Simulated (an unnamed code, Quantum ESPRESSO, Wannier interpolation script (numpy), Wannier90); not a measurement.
## MnHg: anisotropy of the anomalous Hall effect

The moments of MnHg are set along different axes. Does the Hall vector follow them, and does its size change?

Calculated with the unnamed code; PBE, plane waves, spinors with spin–orbit coupling; Wannier interpolation.

**1. Set-up**

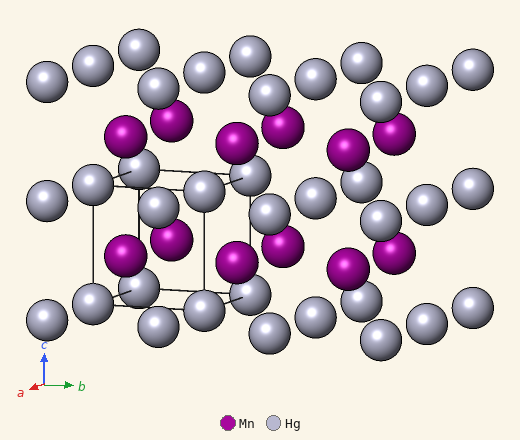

Start, viewed slightly off an axis; manganese purple, mercury light grey. 2×3×2 cells are drawn. Some periodic images of atoms are drawn too.

The cell is taken from the Crystallography Open Database. 

**2. SCF on spinors, the unnamed code**

Anomalous and spin Hall currents need spin–orbit coupling here, so the states are spinors from the start. The run fixes the density and the energy scale for the windows of the Wannier step. With the coupling on, the direction of the moments lowers the symmetry and decides which components may be finite. A path through the zone is solved too, as a test for the model.

Starting order: parallel moments, majority spin along (0.00, 0.00, 1.00).

Input file input.yaml:

```yaml
crystal:
  lattice:
    - [3.315, 0.0, 0.0]
    - [0.0, 3.315, 0.0]
    - [0.0, 0.0, 3.315]
  atoms:
    - { symbol: Mn, position: [0.5, 0.5, 0.5], spin: 3.5, spin_axis: [0.0, 0.0, 1.0] }
    - { symbol: Hg, position: [0.0, 0.0, 0.0] }
kpoints:
  mp_grid: { grid: [6, 6, 6] }
  band_path:
    path:
      - [0.0, 0.0, 0.0]
      - [0.0, 0.5, 0.0]
      - [0.5, 0.5, 0.0]
      - [0.0, 0.0, 0.0]
      - [0.5, 0.5, 0.5]
      - [0.0, 0.5, 0.0]
    npoints: 15
scf:
  occupations: { method: fermi_dirac, width: 0.05 }
  n_extra_bands: 19
  max_iter: 120
hamiltonian:
  xc: pbe
  pseudopotentials: { kind: nc_fr }
magnetization:
  noncollinear: true
  spin_orbit: true
basis:
  ecutwfc: 1040.0
output:
  write_bands: true
  eigenvalues: true
checkpoint:
  write: ck
```

Command:

```bash
$ dft run input.yaml --threads 2 --pin off --max-ram 6144MiB --backend cpu --events-out ev --progress --plain --runs-dir out
```

Numbers of over 12 decimals in the logs are rounded to 6 here.

The log of the run:

```text
Warning: basis.ecutwfc = 1040 eV is below the records' recommended 1306.14654 eV, and the density's cutoff is lower with it unless basis.ecutrho_ratio is high enough to keep the records' density cutoff: compare with a run at a higher cutoff
scf.n_extra_bands = 19 over 35 filled bands (N_el = 35.0): the run solves 54 bands
Engine: dft, aarch64-unknown-linux-gnu
Pseudopotentials: kind: nc_fr
[...]
k-point 0: bands = [... 31 lower, 14.0153, 14.0647, 16.7002, 16.7026, 17.8000, 17.8384, 17.8714, 20.1953, ... 15 higher]
  k-point 1: bands = [... 31 lower, 13.8567, 13.9555, 16.4578, 16.6059, 17.3537, 17.5155, 17.7835, 18.4676, ... 15 higher]
  k-point 2: bands = [... 31 lower, 13.5103, 13.8409, 14.4245, 15.3953, 16.4102, 16.8799, 17.0165, 17.6816, ... 15 higher]
  k-point 39: bands = [... 31 lower, 14.4574, 14.6868, 14.9225, 16.6326, 16.7517, 18.3050, 18.3081, 19.7326, ... 15 higher]
[key lines of the parts left out:]
SCF converged after 11 iterations
Magnetization: |M| = 4.0338 μB,  M = (+0.0000, +0.0000, +4.0338) μB
Free energy (F): -7503.410941 eV
Fermi energy:    16.370802 eV
```

It took 58 s on 2 threads of Arm Neoverse V2, shared host; peak memory 0.75 GiB.

Numbers from this step:

* Fermi energy: 16.37 eV
* magnetization: 4.034 μB

The run ends ferromagnetic, in the typed pattern.

The cutoff lies under the one recommended for these potentials, to save time; total energies need not be converged at it.

**3. Overlaps and projections**

The dense sums are done on a tight-binding model made from this coarse mesh. The frozen window covers the Fermi energy, where the model has to be best; the outer window reaches high to give the trial orbitals states to project on.

Trial orbitals: Mn 4s, Mn 4p, Mn 3d, Hg 6s, Hg 6p and Hg 5d (36 spinor functions). The windows are counted from the Fermi energy of the run before: outer to 35.9 eV above it, frozen to 3.0 eV.

input.yaml, the sections that differ from step 2:

```yaml
kpoints:
  mp_grid: { grid: [6, 6, 6] }
checkpoint:
  read: ck
  post_process_only: true
output:
  wannier:
    kmesh: [4, 4, 4]
    projections:
      - { species: Mn, l: s, shell: 4 }
      - { species: Mn, l: p, shell: 4 }
      - { species: Mn, l: d, shell: 3 }
      - { species: Hg, l: s, shell: 6 }
      - { species: Hg, l: p, shell: 6 }
      - { species: Hg, l: d, shell: 5 }
    seedname: w
    disentanglement:
      window: [6.48, 52.31]
      frozen_window: [6.48, 19.37]
      conv_tol: 1.0e-07
      mix: 1.0
    minimise: true
    conv_tol: 1.0e-05
    max_iter: 1500
    write_tb: true
    ahc: { kmesh: [16, 16, 16], sigma_tolerance_s_per_cm: 10.0 }
# crystal, scf, hamiltonian, magnetization, basis: as in step 2
```

The log of the run:

```text
[...]
Mn: the file doesn't list 4p, so it is added from the neutral free atom
Hg: the file doesn't list 6p, so it is added from the neutral free atom
[...]
Crystal: 2 atoms, lattice volume = 36.429 Å³
Basis set: ecut = 1040 eV, 2777 PW (Γ)
Bands: 54, of which v1, the nominal top of the filled ones, is band 35 counted from 1 (34 counted from 0)
Symmetry: 8 space group operations + 8 with time reversal
[...]
k-point 2: bands = [... 31 lower, 13.5103, 13.8409, 14.4245, 15.3953, 16.4102, 16.8799, 17.0165, 17.6816, ... 15 higher]
  k-point 39: bands = [... 31 lower, 14.4574, 14.6868, 14.9225, 16.6326, 16.7517, 18.3050, 18.3081, 19.7326, ... 15 higher]
Wannier search: line search 1 of at most 1500: gauge-dependent spread (as the search counts it) 16.3396198 Å², largest recent change 5.7e0 Å² and fall left 4.3e-2 Å² against conv_tol 1.0e-5 Å², 0 stops escaped
[key lines of the parts left out:]
Magnetization: |M| = 4.0338 μB,  M = (-0.0000, -0.0000, +4.0338) μB
Free energy (F): -7503.410941 eV
Fermi energy:    16.370802 eV
```

It took 3.1 min on 2 threads; peak memory 1.1 GiB; 6.2 min of CPU time.

This step gave:

- gauge-invariant spread: 25.72 Å²
- total spread: 31.85 Å²
- line searches of the spread: 38
- subspace iterations: 38
- mean miss of frozen states between mesh points: 0.01239 eV

The run warns that some states missed the solver's threshold; the test on the path below shows whether that reached the model.

**4. Sums over the zone**

Now the model is summed over the zone. Several meshes show the convergence; the finer ones use the symmetry of the state to skip equivalent points.

A script picks the subspace from the projections, lowers the spread by a short descent, and takes spin and orbital operators from the orthonormalised projections. Pairs of states closer than 0.02 eV are damped in the spin and orbital sums (the key broadening serves the optics alone). Meshes are rounded to multiples of the Wannier mesh, and the results are averaged over the point group, which imposes its zeros and equalities. The tops of the windows are set anew from the energies on the Wannier mesh. Vectors are given as (σ_yz, σ_zx, σ_xy). The axis is that of the majority spin, which the programs print as a positive magnetization (up less down electrons); the magnetic moment of electrons points against their spin, so papers that count along it give the other sign.

Input file berry.in:

```
seed = w
model = projections
fermi_energy = 16.37080
temperature = 300
threads = 2
electrons = 19
moments = 0.000 0.000 3.658  -0.000 0.000 0.021
meshes = 20 20 20  44 44 44  64 64 64
reduce_mesh = true
outer_window = 6.48 52.15
frozen_window = 6.48 19.37
subspace_iterations = 15
spread_steps = 150
start = atomic
broadening = 0.1
plane = -0.5 -0.0 -0.5  1 0 0  0 0 1
plane_points = 61
node_window = 0.2
node_mesh = 14
tight_binding_limit = true
bands_file = bands.tsv
path = 0 0 0  0 0.5 0  0.5 0.5 0  0 0 0  0.5 0.5 0.5  0 0.5 0
check_window = 1.5
```

Command:

```bash
$ python berry.py berry.in
```

The log of the run:

```text
Wannier interpolation of Berry-phase quantities

 bands 92, functions 36, k-points 64 (4 4 4), neighbours 6
 states in the outer window: 65 to 75; frozen: 22 to 26
 subspace: Omega_I = 25.6469 A^2 after 15 iterations; least singular value of the projections 1.20e-01; spread descent 150 steps; share on the trial orbitals 0.9876
 total spread 31.7388 A^2
   n      centre (A)                     spread (A^2)
   1    1.6672    0.9866    1.6588     1.0005
   2    1.6571    2.3802    1.6577     1.0442
   3    1.6601    1.6562    0.9868     1.0074
   4    1.6579    1.6576    0.9336     1.0440
   5    0.9853    1.6475    1.6553     1.0013
   6    0.9341    1.6572    1.6572     1.0440
[...]
sums are averaged over 16 operations of the point group (8 with time reversal)
 Fermi level of the model for 19 electrons at 300 K: 16.2998 eV (-71 meV from the typed one)

 bands on the path within 1.5 eV of the Fermi level: miss against the run's own, r.m.s. 20.9 meV, largest 139 meV (673 levels)
 model ready after 18 s

 anomalous Hall conductivity at the Fermi level (S/cm)
   mesh            T = 0: yz          zx          xy    |  T: yz          zx          xy       seconds   points summed
   20   20   20          0.0         0.0       -58.3  |         0.0         0.0       -35.7       9.4      8000
   44   44   44          0.0         0.0       -41.1  |         0.0         0.0        20.6       9.4      8064
   64   64   64          0.0         0.0        60.5  |         0.0         0.0         8.5      30.2     25920
 mesh 20 20 20: spin Hall z:xy x:yz y:zx      81.0     -23.3     -57.9; orbital     795.1     933.3     952.6; Nernst   0.000   0.000  -0.448
 mesh 44 44 44: spin Hall z:xy x:yz y:zx     105.5     -13.1     -73.5; orbital     837.5     891.5     911.5; Nernst   0.000   0.000  -0.024
 mesh 64 64 64: spin Hall z:xy x:yz y:zx     101.6     -14.5     -75.5; orbital     831.7     879.1     904.2; Nernst   0.000   0.000  -0.170
 without the off-diagonal position elements, mesh 44 44 44, at T:         0.0         0.0        31.4
 largest part removed by the averaging on the shifted mesh 20 20 20 (noise of model and mesh): ahc 11, shc 30, ohc 167

 at the Fermi level, T = 300 K: states below 18.999, density of states 1.168 /eV a cell
 anomalous Nernst conductivity yz zx xy (A/(m K)):     0.000     0.000    -0.170
 plasma energies xx yy zz (eV):    5.999    5.999    5.797
 spin moment of the model (muB):    0.000    0.000    4.032
 orbital moment about the atoms (muB):   0.0000   0.0000   0.0250
 spin Hall conductivity ((hbar/e) S/cm); rows current, columns field
   x         0.0        0.0        0.0
             0.0        0.0      -14.5
             0.0       75.5        0.0
   y         0.0        0.0       14.5
             0.0        0.0        0.0
           -75.5        0.0        0.0
   z         0.0      101.6        0.0
          -101.6        0.0        0.0
             0.0        0.0        0.0
 orbital (atom-centred) Hall conductivity ((hbar/e) S/cm); rows current, columns field
   x         0.0        0.0        0.0
             0.0        0.0      879.1
             0.0     -904.2        0.0
   y         0.0        0.0     -879.1
             0.0        0.0        0.0
           904.2        0.0        0.0
   z         0.0      831.7        0.0
          -831.7        0.0        0.0
             0.0        0.0        0.0
[...]
curvature map on 61 x 61 points: largest |Omega| x y z (A^2)       30.9        2.7       17.9

 touching points of neighbouring bands within 0.2 eV: 16 found (3 s; the search isn't exhaustive)
    k (fractional)              lower band  E-EF (eV)  Chern number
  -0.2666   0.0665   0.0000       19       0.199 line or unresolved
  -0.0330  -0.2638   0.0000       19       0.196 line or unresolved
  -0.2637  -0.0210   0.0000       19       0.195 line or unresolved
  -0.2644   0.0430   0.0000       19       0.197 line or unresolved
  -0.0127  -0.2632   0.0000       19       0.195 line or unresolved
   0.0000   0.0000  -0.2611       19       0.195       -1
   0.2909   0.1668   0.0000       19       0.165 line or unresolved
   0.1928   0.3005   0.0000       19       0.116 line or unresolved
  -0.2846  -0.1483   0.0000       19       0.186 line or unresolved
   0.2640   0.0274   0.0000       19       0.195 line or unresolved
  -0.0488  -0.2649   0.0000       19       0.197 line or unresolved
   0.3154   0.2220   0.0000       19       0.019 line or unresolved
   0.1873   0.2980   0.0000       19       0.129 line or unresolved
   0.0000   0.0000   0.2611       19       0.195       +1
  -0.3324   0.2519   0.0000       19      -0.118 line or unresolved
   0.1887  -0.2995   0.0000       19       0.124 line or unresolved

 done after 79 s
```

Run time: 80 s. Hardware: 2 threads; peak memory 0.32 GiB; 2.3 min of CPU time.

Counting electrons on the dense mesh moves the Fermi energy by -71 meV from the typed one; the mesh and smearing of the self-consistent run and the miss of the model all enter. All sums of the script use the moved value.

The model follows the run's bands within 1.5 eV of the Fermi energy to 21 meV r.m.s. and 139 meV at worst, inside the 50 and 400 meV that were set as limits.

On the meshes from coarse to fine the Hall conductivity along the spin axis at 300 K reads -36, 21 and 8 S/cm. The value is small, and the last step changes it by about 12.

On the meshes from coarse to fine the spin Hall component z:xy at 300 K reads 81, 106 and 102 (hbar/e) S/cm. The last step changes it by about 4 %.

T = 300 K, mesh [64, 64, 64]. Table of anomalous Hall conductivity, xy by shift of the Fermi energy, zero at the neutral filling:

| shift of the Fermi energy (eV) | anomalous Hall conductivity, xy (S/cm) |
| --- | --- |
| -1.4 | -154 |
| -1.2 | -223 |
| -1.0 | -295 |
| -0.8 | -376 |
| -0.6 | -238 |
| -0.4 | -208 |
| -0.2 | -72.7 |
| 0.0 | 8.50 |
| 0.2 | -33.7 |
| 0.4 | -244 |
| 0.6 | -386 |
| 0.8 | 226 |
| 1.0 | -46.7 |
| 1.2 | 86.4 |
| 1.4 | 251 |

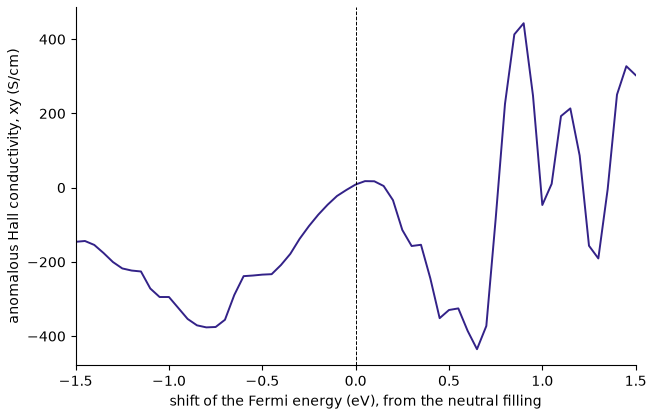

Anomalous Hall conductivity, xy, plotted against shift of the Fermi energy.

T = 300 K, mesh [64, 64, 64]. Table of spin Hall conductivity, z:xy by shift of the Fermi energy, zero at the neutral filling:

| shift of the Fermi energy (eV) | spin Hall conductivity, z:xy ((hbar/e) S/cm) |
| --- | --- |
| -1.4 | 209 |
| -1.2 | 128 |
| -1.0 | 141 |
| -0.8 | 175 |
| -0.6 | 171 |
| -0.4 | 163 |
| -0.2 | 136 |
| 0.0 | 102 |
| 0.2 | 7.1 |
| 0.4 | -67.4 |
| 0.6 | -257 |
| 0.8 | -240 |
| 1.0 | -170 |
| 1.2 | -50.4 |
| 1.4 | -93.1 |

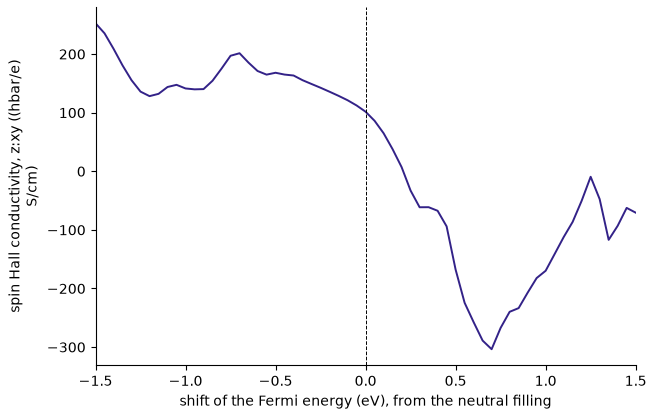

Spin Hall conductivity, z:xy against shift of the Fermi energy.

**5. SCF on spinors, the unnamed code**

The moments are set along another axis, and the chain is run anew.

Starting order: parallel moments, majority spin along (0.58, 0.58, 0.58).

input.yaml, the sections that differ from step 3:

```yaml
crystal:
  lattice:
    - [3.315, 0.0, 0.0]
    - [0.0, 3.315, 0.0]
    - [0.0, 0.0, 3.315]
  atoms:
    - { symbol: Mn, position: [0.5, 0.5, 0.5], spin: 3.5, spin_axis: [0.57735027, 0.57735027, 0.57735027] }
    - { symbol: Hg, position: [0.0, 0.0, 0.0] }
kpoints:
  mp_grid: { grid: [6, 6, 6] }
  band_path:
    path:
      - [0.0, 0.0, 0.0]
      - [0.0, 0.5, 0.0]
      - [0.5, 0.5, 0.0]
      - [0.0, 0.0, 0.0]
      - [0.5, 0.5, 0.5]
      - [0.0, 0.5, 0.0]
    npoints: 15
output:
  write_bands: true
  eigenvalues: true
checkpoint:
  write: ck
# scf, hamiltonian, magnetization, basis: as in step 3
```

Command:

```bash
$ dft run input.yaml --threads 2 --pin off --max-ram 6144MiB --backend cpu --events-out ev --progress --plain --runs-dir out
```

The log of the run:

```text
[...]
Crystal: 2 atoms, lattice volume = 36.429 Å³
Basis set: ecut = 1040 eV, 2777 PW (Γ)
Bands: 54, of which v1, the nominal top of the filled ones, is band 35 counted from 1 (34 counted from 0)
Symmetry: 6 space group operations + 6 with time reversal
[...]
k-points: 32 of 216 (time reversal used)
[...]
k-point 0: bands = [... 31 lower, 14.0200, 14.0623, 16.7012, 16.7012, 17.8014, 17.8359, 17.8727, 20.1951, ... 15 higher]
  k-point 1: bands = [... 31 lower, 13.8311, 13.9647, 16.4552, 16.6070, 17.3905, 17.4843, 17.7837, 18.4539, ... 15 higher]
  k-point 2: bands = [... 31 lower, 13.4856, 13.8444, 14.4181, 15.4055, 16.4115, 16.9051, 16.9844, 17.6803, ... 15 higher]
  k-point 31: bands = [... 31 lower, 14.4556, 14.6883, 14.9224, 16.6326, 16.7517, 18.3064, 18.3064, 19.7308, ... 15 higher]
[key lines of the parts left out:]
SCF converged after 11 iterations
Magnetization: |M| = 4.0338 μB,  M = (+2.3289, +2.3289, +2.3289) μB
Free energy (F): -7503.410911 eV
Fermi energy:    16.370877 eV
```

It took 51 s on 2 threads; peak memory 0.75 GiB.

Numbers from this step:

```yaml
fermi_energy: 16.37 eV
magnetization: 4.034 μB
```

The run ends ferromagnetic, in the typed pattern.

**6. Overlaps and projections**

The Wannier step is made anew for this run.

Trial orbitals: Mn 4s, Mn 4p, Mn 3d, Hg 6s, Hg 6p and Hg 5d (36 spinor functions). The windows are counted from the Fermi energy of the run before: outer to 35.9 eV above it, frozen to 3.0 eV.

input.yaml, the sections that differ from step 5:

```yaml
kpoints:
  mp_grid: { grid: [6, 6, 6] }
checkpoint:
  read: ck
  post_process_only: true
output:
  wannier:
    kmesh: [4, 4, 4]
    projections:
      - { species: Mn, l: s, shell: 4 }
      - { species: Mn, l: p, shell: 4 }
      - { species: Mn, l: d, shell: 3 }
      - { species: Hg, l: s, shell: 6 }
      - { species: Hg, l: p, shell: 6 }
      - { species: Hg, l: d, shell: 5 }
    seedname: w
    disentanglement:
      window: [6.48, 52.31]
      frozen_window: [6.48, 19.37]
      conv_tol: 1.0e-07
      mix: 1.0
    minimise: true
    conv_tol: 1.0e-05
    max_iter: 1500
    write_tb: true
    ahc: { kmesh: [16, 16, 16], sigma_tolerance_s_per_cm: 50.0 }
# crystal, scf, hamiltonian, magnetization, basis: as in step 5
```

The log of the run:

```text
[...]
Mn: the file doesn't list 4p, so it is added from the neutral free atom
Hg: the file doesn't list 6p, so it is added from the neutral free atom
[...]
Crystal: 2 atoms, lattice volume = 36.429 Å³
Basis set: ecut = 1040 eV, 2777 PW (Γ)
Bands: 54, of which v1, the nominal top of the filled ones, is band 35 counted from 1 (34 counted from 0)
Symmetry: 6 space group operations + 6 with time reversal
[...]
k-point 31: bands = [... 31 lower, 14.4556, 14.6883, 14.9224, 16.6326, 16.7517, 18.3064, 18.3064, 19.7308, ... 15 higher]
[...]
WARN: <dir> 5588 periodic images of 4868 elements of H(R) lie 4.88e-4 to 1.95e-3 Å beyond their element's nearest image, near the 9.77e-4 Å window within which an element is shared among its images; whether they share it moves the interpolated H(k) by 1.1e-1 eV (Frobenius norm, root mean square over the Brillouin zone); at the model's own mesh points H(k) does not change
[key lines of the parts left out:]
Magnetization: |M| = 4.0338 μB,  M = (+2.3289, +2.3289, +2.3289) μB
Free energy (F): -7503.410911 eV
Fermi energy:    16.370877 eV
```

It took 2.3 min on 2 threads; peak memory 1.1 GiB.

Numbers from this step:

```yaml
gauge_invariant_spread: 25.73 Å²
total_spread: 31.86 Å²
line_searches_of_the_spread: 41
subspace_iterations: 38
mean_miss_of_frozen_states_between_mesh_points: 0.01190 eV
```

The run warns that some states missed the solver's threshold; the test on the path below shows whether that reached the model.

(Continued in part 2 of 2.)

[Logs and program files are shortened in this print: banners, set-up blocks, solver, clock and traceback lines can be left out without a mark of their own.]

[Logs are printed without paths, hosts, clocks, repeated set-up lines and the standing remarks that a program may print on its own settings, such as how far it seeks lower states.]

[Hosts, paths, dates, database ids (printed as entryN), source tags and the programs' standing remarks are cut or masked in the printed files.]

[Where a cell is said to come from a database of computed structures, the database is the Materials Project.]

[Lattice constants of own cells that a recipe calls measured were typed without a cited source.]

[This study's Quantum ESPRESSO runs used version 7.5.]
